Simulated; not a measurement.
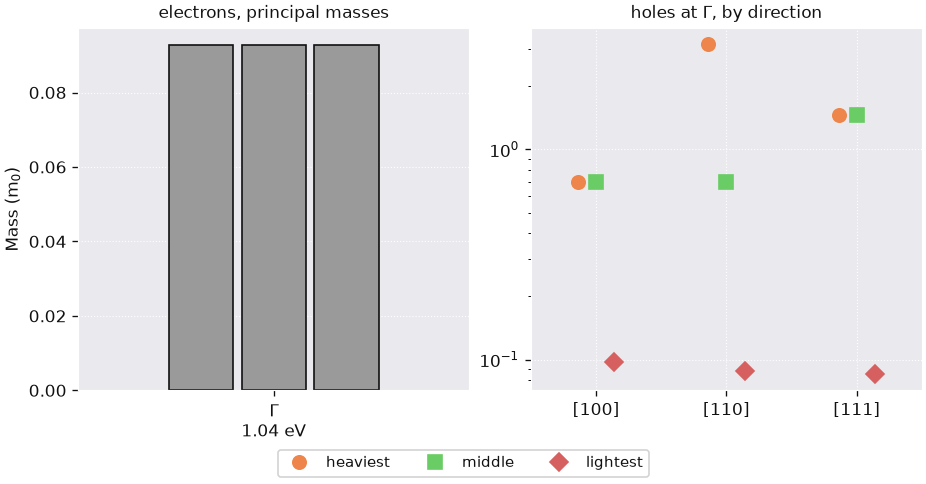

Effective masses at the band extrema of zincblende CdSe, space group F-43m (No. 216), 2 atoms in the primitive cell, in a cell relaxed beforehand (cubic a = 6.134 Å), in units of the free-electron mass, from finite differences of the levels. Left, the three principal masses of each conduction valley, with its energy above the valence top; right, the masses of the bands that meet at the valence top.

Computed with an electronic-structure code: r2SCAN, built-in PAW set, no spin polarisation, no spin-orbit coupling, 6×6×6 k mesh, 500 eV cutoff, fixed occupations.

**What are the masses of the lowest valley?**

It lies at Γ, 1.04 eV above the valence top, and is isotropic with m* = 0.0927.

**How do the hole masses depend on direction?**

Along [100] 0.699, 0.699 and 0.0978; along [110] 3.16, 0.699 and 0.0883; along [111] 1.45, 1.45 and 0.0855.

Spin-orbit coupling is left out, which matters for Se. The PAW data sets were made with another functional. LDA, GGA and most meta-GGA functionals understate gaps. The usual form of CdSe is wurtzite, though both occur. Without spin-orbit coupling the bands that meet at the top aren't the heavy and light holes of experiment. An understated gap makes light masses too light.

Run time: a run of the calculation behind this (2 atoms in its input, 3 SCF iterations) took 10 s on one thread of Arm Neoverse V1, with a peak memory of 0.39 GiB. The command was `dft run input.yaml --threads 1 --pin off --max-ram 3072MiB --backend cpu --events-out ev --progress --plain --runs-dir out`. The host was shared, so the time is rough. The program was a development build.
